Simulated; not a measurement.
Field-gradient calculation, with input and output: LaGa$_{26}$As$_{27}$ (part 1 of 2)

The run: field-gradient calculation of LaGa$_{26}$As$_{27}$ (defect cell, 54 atoms in the cell). Method and program: DFT, PBE, plane waves, PAW, no spin polarisation.

The structure derives from an entry of the Crystallography Open Database.

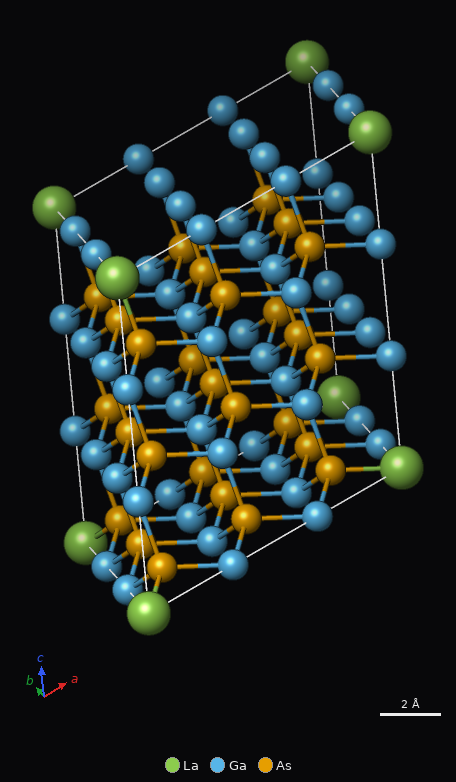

**Figure 1.** The structure (ball-and-stick view of the cell of the calculation, seen slightly off an axis). An atom can appear more than once, as a periodic image. Near neighbours in the periodic cell (some may lie outside the picture): La has 4 As at 2.45 Å; Ga has 4 As at 2.45 Å; As has 3 Ga at 2.45 Å and 1 La at 2.45 Å; As has 4 Ga at 2.45 Å.

## Key numbers

- outcome: converged
- electrons treated: 754
- free energy: −235738.0028 eV
- Fermi energy: 8.279 eV
- gap on the k-point mesh: 0.66 eV
- pressure: 5.90 GPa
- field gradient V_zz (10²¹ V/m²): La 0.0000, Ga 0.87, Ga 0.87, Ga 0.87, Ga 0.0587, Ga 0.87, Ga 0.87, Ga 0.87 (the first 8 of 54 sites)
- largest force (length of the vector): 5.228 eV/Å
- hardware: 4 threads of Arm Neoverse V1, 24 GiB of memory available, shared host
- wall time: 67 s (CPU time 4.3 min)
- peak memory: 5.9 GiB

Settings chosen away from the usual ones: scf.occupations.width = null, scf.occupations.method = "tetrahedron". Notes on the run: the field gradients leave out spin–orbit coupling.

## Input
```yaml
crystal:
  lattice:
    - [0.0, 8.48055, 8.48055]
    - [8.48055, 0.0, 8.48055]
    - [8.48055, 8.48055, 0.0]
  atoms:
    - { symbol: La, position: [0.0, 0.0, 0.0] }
    - { symbol: Ga, position: [0.0, 0.0, 0.3333333333] }
    - { symbol: Ga, position: [0.0, 0.0, 0.6666666667] }
    - { symbol: Ga, position: [0.0, 0.3333333333, 0.0] }
    - { symbol: Ga, position: [0.0, 0.3333333333, 0.3333333333] }
    - { symbol: Ga, position: [0.0, 0.3333333333, 0.6666666667] }
    - { symbol: Ga, position: [0.0, 0.6666666667, 0.0] }
    - { symbol: Ga, position: [0.0, 0.6666666667, 0.3333333333] }
    - { symbol: Ga, position: [0.0, 0.6666666667, 0.6666666667] }
    - { symbol: Ga, position: [0.3333333333, 0.0, 0.0] }
    - { symbol: Ga, position: [0.3333333333, 0.0, 0.3333333333] }
    - { symbol: Ga, position: [0.3333333333, 0.0, 0.6666666667] }
    - { symbol: Ga, position: [0.3333333333, 0.3333333333, 0.0] }
    - { symbol: Ga, position: [0.3333333333, 0.3333333333, 0.3333333333] }
    - { symbol: Ga, position: [0.3333333333, 0.3333333333, 0.6666666667] }
    - { symbol: Ga, position: [0.3333333333, 0.6666666667, 0.0] }
    - { symbol: Ga, position: [0.3333333333, 0.6666666667, 0.3333333333] }
    - { symbol: Ga, position: [0.3333333333, 0.6666666667, 0.6666666667] }
    - { symbol: Ga, position: [0.6666666667, 0.0, 0.0] }
    - { symbol: Ga, position: [0.6666666667, 0.0, 0.3333333333] }
    - { symbol: Ga, position: [0.6666666667, 0.0, 0.6666666667] }
    - { symbol: Ga, position: [0.6666666667, 0.3333333333, 0.0] }
    - { symbol: Ga, position: [0.6666666667, 0.3333333333, 0.3333333333] }
    - { symbol: Ga, position: [0.6666666667, 0.3333333333, 0.6666666667] }
    - { symbol: Ga, position: [0.6666666667, 0.6666666667, 0.0] }
    - { symbol: Ga, position: [0.6666666667, 0.6666666667, 0.3333333333] }
    - { symbol: Ga, position: [0.6666666667, 0.6666666667, 0.6666666667] }
    - { symbol: As, position: [0.0833333333, 0.0833333333, 0.0833333333] }
    - { symbol: As, position: [0.0833333333, 0.0833333333, 0.4166666667] }
    - { symbol: As, position: [0.0833333333, 0.0833333333, 0.75] }
    - { symbol: As, position: [0.0833333333, 0.4166666667, 0.0833333333] }
    - { symbol: As, position: [0.0833333333, 0.4166666667, 0.4166666667] }
    - { symbol: As, position: [0.0833333333, 0.4166666667, 0.75] }
    - { symbol: As, position: [0.0833333333, 0.75, 0.0833333333] }
    - { symbol: As, position: [0.0833333333, 0.75, 0.4166666667] }
    - { symbol: As, position: [0.0833333333, 0.75, 0.75] }
    - { symbol: As, position: [0.4166666667, 0.0833333333, 0.0833333333] }
    - { symbol: As, position: [0.4166666667, 0.0833333333, 0.4166666667] }
    - { symbol: As, position: [0.4166666667, 0.0833333333, 0.75] }
    - { symbol: As, position: [0.4166666667, 0.4166666667, 0.0833333333] }
    - { symbol: As, position: [0.4166666667, 0.4166666667, 0.4166666667] }
    - { symbol: As, position: [0.4166666667, 0.4166666667, 0.75] }
    - { symbol: As, position: [0.4166666667, 0.75, 0.0833333333] }
    - { symbol: As, position: [0.4166666667, 0.75, 0.4166666667] }
    - { symbol: As, position: [0.4166666667, 0.75, 0.75] }
    - { symbol: As, position: [0.75, 0.0833333333, 0.0833333333] }
    - { symbol: As, position: [0.75, 0.0833333333, 0.4166666667] }
    - { symbol: As, position: [0.75, 0.0833333333, 0.75] }
    - { symbol: As, position: [0.75, 0.4166666667, 0.0833333333] }
    - { symbol: As, position: [0.75, 0.4166666667, 0.4166666667] }
    - { symbol: As, position: [0.75, 0.4166666667, 0.75] }
    - { symbol: As, position: [0.75, 0.75, 0.0833333333] }
    - { symbol: As, position: [0.75, 0.75, 0.4166666667] }
    - { symbol: As, position: [0.75, 0.75, 0.75] }
kpoints:
  mp_grid: { grid: [2, 2, 2] }
scf:
  occupations: { method: tetrahedron }
hamiltonian:
  xc: pbe
  pseudopotentials: { kind: paw }
output:
  forces: true
  stress: true
  populations: true
  efg:
    quadrupole_moments_barn: { La: 0.206, Ga: 0.107, As: 0.311 }
    contact_densities: true
```

Run as:
```bash
dft run input.yaml --threads 4 --pin off --max-ram 8192MiB --backend cpu --events-out ev --progress --plain --runs-dir out
```

## Output
```
Warning: output.forces, output.stress, relax.cell or npt_langevin: where a Kohn–Sham band that disperses or a degenerate level is filled in part under the method tetrahedron, the forces or the stress that this run publishes need not agree with its energy (scf.occupations.method in the input reference, under Limitations); prefer a smearing scheme for the forces or the stress
La: projections on atomic orbitals take those of the free atom [Kr 4d10] 4f0 5s2 5p6 5d1 6s2, of charge +0.00 (hamiltonian.pseudopotentials.projection_atoms); the dataset's partial waves leave at most 1.9e-5 of an orbital's norm unspanned inside its sphere
band count auto-derived: 461 (N_el = 754.0; filled up to band 377; 453 by the electrons, moments and atoms)
La: output.efg is read without spin–orbit coupling, which moves field gradients at and beside such atoms by some per cent and up to a factor of two; PAW files take it under magnetization.noncollinear and magnetization.spin_orbit
Engine: dft, aarch64-unknown-linux-gnu
Pseudopotentials: kind: paw
Pseudopotential: La, paw, valence charge 11, recommended cutoff 420 eV (normal), La.paw
Pseudopotential: Ga, paw, valence charge 13, recommended cutoff 420 eV (normal), Ga.paw
Pseudopotential: As, paw, valence charge 15, recommended cutoff 420 eV (normal), As.paw
Functional definition: PBE
  parameter kappa = 0.804
  parameter beta = 0.06672455060314922
  exchange = pbe_x(kappa = kappa, mu = beta*pi^2/3)
  correlation = pbe_c(beta = beta)
Crystal: 54 atoms, lattice volume = 1219.838 Å³
Basis set: ecut = 420 eV, 23829 PW (Γ), exchange–correlation on 162×162×162 points (8 copies of the dense FFT grid, shifted against one another)
Bands: 461, of which v1, the nominal top of the filled ones, is band 377 counted from 1 (376 counted from 0)
Symmetry: 24 space group operations
Space group: F-43m (ITA 216), of the structure as read, at distance tolerance 1.1e-4 Å
k-points: 3 of 8
Non-local potential: La, projectors of the file, l = 0: 3, l = 1: 2, l = 2: 2, l = 3: 3
Non-local potential: Ga, projectors of the file, l = 0: 2, l = 1: 2, l = 2: 3, l = 3: 1
Non-local potential: As, projectors of the file, l = 0: 2, l = 1: 2, l = 2: 3, l = 3: 1
PAW form: soft (Blöchl's): semilocal exchange-correlation on the pseudo side does not see the compensation charge
PAW one-centre angular grid: La, 590 points (default); XC on 64 Gauss nodes
PAW one-centre angular grid: Ga, 590 points (default); XC on 64 Gauss nodes
PAW one-centre angular grid: As, 590 points (default); XC on 64 Gauss nodes
Initial density: superposition of atomic densities (neutral atoms: chi_scale 0, normalization atom), corrected by the library's trained network
Initial wavefunctions: pseudopotential atomic-orbital guess
Functional: x = pbe(κ = 0.804, μ = 0.2195149727645171), c = pbe(β = 0.06672455060314922)
SCF iter   1: F=—  HF=-235738.024031 eV  |F-HF|=—  |Δ(HF+E_count)|=         —  Δρ=2.15e-3  dr2=1.49e-1  ethr=1.77e-3  ⟨swp⟩=6.0  Hψ=5416  notcnv=0
preconditioner: auto → Resta (q_TF=auto, 2.518 Å⁻¹)  ε∞=3.6  [insulator: Δε(μ)=0.647 eV  Ē_g=14.393 eV  n_scr=330 (ndim 8)  ℏωp=23.3 eV  f_vac=0.079  ε∞_Penn≈3.6]
SCF iter   2: F=—  HF=-235737.997242 eV  |F-HF|=—  |Δ(HF+E_count)|=   2.68e-2  Δρ=1.03e-3  dr2=2.03e-2  ethr=1.98e-5  ⟨swp⟩=2.3  Hψ=2341  notcnv=0  defer=232
SCF iter   3: F=—  HF=-235737.999820 eV  |F-HF|=—  |Δ(HF+E_count)|=   2.58e-3  Δρ=4.76e-4  dr2=4.04e-3  ethr=2.69e-6  ⟨swp⟩=2.7  Hψ=1963  notcnv=0  defer=232
SCF iter   4: F=—  HF=-235738.001984 eV  |F-HF|=—  |Δ(HF+E_count)|=   2.16e-3  Δρ=1.61e-4  dr2=4.85e-4  ethr=5.35e-7  ⟨swp⟩=3.3  Hψ=2226  notcnv=0  defer=232
SCF iter   5: F=—  HF=-235738.002318 eV  |F-HF|=—  |Δ(HF+E_count)|=   3.34e-4  Δρ=6.76e-5  dr2=6.78e-5  ethr=6.43e-8  ⟨swp⟩=3.0  Hψ=2314  notcnv=0  defer=232
SCF iter   6: F=—  HF=-235738.002789 eV  |F-HF|=—  |Δ(HF+E_count)|=   4.71e-4  Δρ=2.67e-5  dr2=8.32e-6  ethr=9.00e-9  ⟨swp⟩=3.0  Hψ=2291  notcnv=0  defer=232
SCF iter   7: F=—  HF=-235738.002797 eV  |F-HF|=—  |Δ(HF+E_count)|=   7.73e-6  Δρ=1.24e-5  dr2=1.64e-6  ethr=1.10e-9  ⟨swp⟩=3.3  Hψ=1980  notcnv=0  defer=232
SCF iter   8: F=—  HF=-235738.002800 eV  |F-HF|=—  |Δ(HF+E_count)|=   2.65e-6  Δρ=3.33e-6  dr2=1.72e-7  ethr=2.18e-10  ⟨swp⟩=3.0  Hψ=2214  notcnv=0  defer=232
SCF iter   9: F=-235738.002800 eV  HF=-235738.002800 eV  |F-HF|=3.37e-8  |Δ(HF+E_count)|=   3.01e-7  Δρ=1.15e-6  dr2=2.02e-8  ethr=1.33e-11  ⟨swp⟩=7.7  Hψ=6430  notcnv=0
SCF 1 converged in 9 iterations: F = -235738.002800 eV  dr2 = 2.02e-8
  greatest PAW one-centre occupation: 0.999 electrons in one spin orbital (limit 2), on the As atom at site 45 (counted from 0), in its partial waves of l = 2
SCF converged after 9 iterations
Stability not checked: this state was not tested for a lower state beside it, because cold or Methfessel-Paxton smearing, or corrected tetrahedra, fill the levels in a way that the test cannot read (fill_not_monotonic; see scf.lower_state_search)
Free energy (F): -235738.002800 eV
Harris-Foulkes:  -235738.002800 eV  (|F-HF|=3.37e-8)
Internal energy: -235738.002800 eV  (E = F + TS)
E sigma→0 (E₀):  -235738.002800 eV
Fermi energy:    8.279418 eV
--- Per-component energies (eV) ---
  E_band       = -8265.916706
  E_kinetic    = 6031.711071
  E_local      = -104029.795324  (includes V_loc(G=0)·N_el)
  E_nonlocal   = -6964.003845
  E_hartree    = 52505.800129
  E_xc         = -4089.967827
  E_vxc        = -3816.500277  (∫ρ·V_xc dr)
  E_paw        = -106683.194611  (= ΣΔE_a)
  E_vpaw       = -4498.930531  (= ΣTr[D̂ρ^β])
  E_aug_tail   = -0.003581  (compensation charges beyond the density's cutoff)
  E_ewald      = -72508.548811
  E_smearing   = -0.000000  (= −TS)
  E_closure    = -0.000000  (closes the sum)
  Σ components = -235738.002800   (vs F -235738.002800, Δ=0.00e0)
--- Forces (eV/Å), atoms counted from 1 ---
  atom   1  La    -0.00000000     0.00000000    -0.00000000
  atom   2  Ga     0.12481597     0.12481597     0.15789706
  atom   3  Ga    -0.12481597    -0.12481597     0.15789706
  atom   4  Ga     0.12481597     0.15789706     0.12481597
  atom   5  Ga    -0.00823258     0.00823258     0.00823258
  atom   6  Ga    -0.15789706    -0.12481597     0.12481597
  atom   7  Ga    -0.12481597     0.15789706    -0.12481597
  atom   8  Ga    -0.15789706     0.12481597    -0.12481597
  atom   9  Ga     0.01709095    -0.01709095    -0.01709095
  atom  10  Ga     0.15789706     0.12481597     0.12481597
  atom  11  Ga     0.00823258    -0.00823258     0.00823258
  atom  12  Ga    -0.12481597    -0.15789706     0.12481597
  atom  13  Ga     0.00823258     0.00823258    -0.00823258
  atom  14  Ga    -0.00823258    -0.00823258    -0.00823258
  atom  15  Ga     0.00000000    -0.00000000     0.01538807
  atom  16  Ga    -0.12481597     0.12481597    -0.15789706
  atom  17  Ga     0.00000000     0.01538807     0.00000000
  atom  18  Ga    -0.01538807    -0.00000000     0.00000000
  atom  19  Ga     0.15789706    -0.12481597    -0.12481597
  atom  20  Ga     0.12481597    -0.15789706    -0.12481597
  atom  21  Ga    -0.01709095     0.01709095    -0.01709095
  atom  22  Ga     0.12481597    -0.12481597    -0.15789706
  atom  23  Ga     0.01538807    -0.00000000    -0.00000000
  atom  24  Ga     0.00000000    -0.01538807     0.00000000
  atom  25  Ga    -0.01709095    -0.01709095     0.01709095
  atom  26  Ga     0.00000000    -0.00000000    -0.01538807
  atom  27  Ga     0.01709095     0.01709095     0.01709095
  atom  28  As     3.01839207     3.01839207     3.01839207
  atom  29  As    -0.00000000     0.00000000    -0.09428687
  atom  30  As    -3.01839207    -3.01839207     3.01839207
  atom  31  As    -0.00000000    -0.09428687     0.00000000
  atom  32  As     0.09428687     0.00000000    -0.00000000
  atom  33  As    -0.00889449     0.00889449    -0.02217080
  atom  34  As    -3.01839207     3.01839207    -3.01839207
  atom  35  As    -0.00889449    -0.02217080     0.00889449
  atom  36  As     0.02217080     0.00889449     0.00889449
  atom  37  As    -0.09428687     0.00000000    -0.00000000
  atom  38  As    -0.00000000     0.09428687    -0.00000000
  atom  39  As     0.00889449    -0.00889449    -0.02217080
  atom  40  As    -0.00000000     0.00000000     0.09428687
  atom  41  As    -0.00408824    -0.00408824    -0.00408824
  atom  42  As     0.00408824     0.00408824    -0.00408824
  atom  43  As     0.00889449    -0.02217080    -0.00889449
  atom  44  As     0.00408824    -0.00408824     0.00408824
  atom  45  As     0.02217080    -0.00889449    -0.00889449
  atom  46  As     3.01839207    -3.01839207    -3.01839207
  atom  47  As    -0.02217080    -0.00889449     0.00889449
  atom  48  As     0.00889449     0.02217080     0.00889449
  atom  49  As    -0.02217080     0.00889449    -0.00889449
  atom  50  As    -0.00408824     0.00408824     0.00408824
  atom  51  As    -0.00889449     0.02217080    -0.00889449
  atom  52  As     0.00889449     0.00889449     0.02217080
  atom  53  As    -0.00889449    -0.00889449     0.02217080
  atom  54  As    -0.00000000     0.00000000     0.00000000
  max |Σ_I F_I| component: 9.14e-16 eV/Å
--- Stress (GPa, compression-positive) ---
        5.896277      -0.000000      -0.000000
       -0.000000       5.896277       0.000000
       -0.000000       0.000000       5.896277
  P = ⅓ Tr σ = 5.8963 GPa (58.963 kbar)
--- PAW observables at the nuclei: V_zz in 10²¹ V/m², potentials from the cell's mean, atoms counted from 1 ---
  atom   1  La V_zz =    -0.000000   η = 0.0000   by run symmetry: forbidden   C_q = -0.0000 MHz
            electrostatic potential = -9874.646513 V   contact ρ = 2247117.652686 e/Å³
  atom   2  Ga V_zz =    +0.873198   η = 0.8478   by run symmetry: allowed   C_q = +2.2592 MHz
            electrostatic potential = -4131.035677 V   contact ρ = 187418.467428 e/Å³
  atom   3  Ga V_zz =    +0.873198   η = 0.8478   by run symmetry: allowed   C_q = +2.2592 MHz
            electrostatic potential = -4131.035677 V   contact ρ = 187418.467428 e/Å³
  atom   4  Ga V_zz =    +0.873198   η = 0.8478   by run symmetry: allowed   C_q = +2.2592 MHz
            electrostatic potential = -4131.035677 V   contact ρ = 187418.467428 e/Å³
  atom   5  Ga V_zz =    +0.058714   η = 0.0000   by run symmetry: allowed   C_q = +0.1519 MHz
            electrostatic potential = -4131.055422 V   contact ρ = 187418.301001 e/Å³
  atom   6  Ga V_zz =    +0.873198   η = 0.8478   by run symmetry: allowed   C_q = +2.2592 MHz
            electrostatic potential = -4131.035677 V   contact ρ = 187418.467428 e/Å³
  atom   7  Ga V_zz =    +0.873198   η = 0.8478   by run symmetry: allowed   C_q = +2.2592 MHz
            electrostatic potential = -4131.035677 V   contact ρ = 187418.467428 e/Å³
  atom   8  Ga V_zz =    +0.873198   η = 0.8478   by run symmetry: allowed   C_q = +2.2592 MHz
            electrostatic potential = -4131.035677 V   contact ρ = 187418.467428 e/Å³
  atom   9  Ga V_zz =    -0.084152   η = 0.0000   by run symmetry: allowed   C_q = -0.2177 MHz
            electrostatic potential = -4130.997739 V   contact ρ = 187418.222532 e/Å³
  atom  10  Ga V_zz =    +0.873198   η = 0.8478   by run symmetry: allowed   C_q = +2.2592 MHz
            electrostatic potential = -4131.035677 V   contact ρ = 187418.467428 e/Å³
  atom  11  Ga V_zz =    +0.058714   η = 0.0000   by run symmetry: allowed   C_q = +0.1519 MHz
            electrostatic potential = -4131.055422 V   contact ρ = 187418.301001 e/Å³
  atom  12  Ga V_zz =    +0.873198   η = 0.8478   by run symmetry: allowed   C_q = +2.2592 MHz
            electrostatic potential = -4131.035677 V   contact ρ = 187418.467428 e/Å³
  atom  13  Ga V_zz =    +0.058714   η = 0.0000   by run symmetry: allowed   C_q = +0.1519 MHz
            electrostatic potential = -4131.055422 V   contact ρ = 187418.301001 e/Å³
  atom  14  Ga V_zz =    +0.058714   η = 0.0000   by run symmetry: allowed   C_q = +0.1519 MHz
            electrostatic potential = -4131.055422 V   contact ρ = 187418.301001 e/Å³
  atom  15  Ga V_zz =    +0.075268   η = 0.8456   by run symmetry: allowed   C_q = +0.1947 MHz
            electrostatic potential = -4131.021361 V   contact ρ = 187418.271234 e/Å³
  atom  16  Ga V_zz =    +0.873198   η = 0.8478   by run symmetry: allowed   C_q = +2.2592 MHz
            electrostatic potential = -4131.035677 V   contact ρ = 187418.467428 e/Å³
  atom  17  Ga V_zz =    +0.075268   η = 0.8456   by run symmetry: allowed   C_q = +0.1947 MHz
            electrostatic potential = -4131.021361 V   contact ρ = 187418.271234 e/Å³
  atom  18  Ga V_zz =    +0.075268   η = 0.8456   by run symmetry: allowed   C_q = +0.1947 MHz
            electrostatic potential = -4131.021361 V   contact ρ = 187418.271234 e/Å³
  atom  19  Ga V_zz =    +0.873198   η = 0.8478   by run symmetry: allowed   C_q = +2.2592 MHz
            electrostatic potential = -4131.035677 V   contact ρ = 187418.467428 e/Å³
  atom  20  Ga V_zz =    +0.873198   η = 0.8478   by run symmetry: allowed   C_q = +2.2592 MHz
            electrostatic potential = -4131.035677 V   contact ρ = 187418.467428 e/Å³
  atom  21  Ga V_zz =    -0.084152   η = 0.0000   by run symmetry: allowed   C_q = -0.2177 MHz
            electrostatic potential = -4130.997739 V   contact ρ = 187418.222532 e/Å³
  atom  22  Ga V_zz =    +0.873198   η = 0.8478   by run symmetry: allowed   C_q = +2.2592 MHz
            electrostatic potential = -4131.035677 V   contact ρ = 187418.467428 e/Å³
  atom  23  Ga V_zz =    +0.075268   η = 0.8456   by run symmetry: allowed   C_q = +0.1947 MHz
            electrostatic potential = -4131.021361 V   contact ρ = 187418.271234 e/Å³
  atom  24  Ga V_zz =    +0.075268   η = 0.8456   by run symmetry: allowed   C_q = +0.1947 MHz
            electrostatic potential = -4131.021361 V   contact ρ = 187418.271234 e/Å³
  atom  25  Ga V_zz =    -0.084152   η = 0.0000   by run symmetry: allowed   C_q = -0.2177 MHz
            electrostatic potential = -4130.997739 V   contact ρ = 187418.222532 e/Å³
  atom  26  Ga V_zz =    +0.075268   η = 0.8456   by run symmetry: allowed   C_q = +0.1947 MHz
            electrostatic potential = -4131.021361 V   contact ρ = 187418.271234 e/Å³
  atom  27  Ga V_zz =    -0.084152   η = 0.0000   by run symmetry: allowed   C_q = -0.2177 MHz
            electrostatic potential = -4130.997739 V   contact ρ = 187418.222532 e/Å³
  atom  28  As V_zz =   -17.231365   η = 0.0000   by run symmetry: allowed   C_q = -129.5789 MHz
            electrostatic potential = -4515.307739 V   contact ρ = 235497.092418 e/Å³
  atom  29  As V_zz =    +0.562348   η = 0.0712   by run symmetry: allowed   C_q = +4.2288 MHz
            electrostatic potential = -4514.852560 V   contact ρ = 235492.733528 e/Å³
```
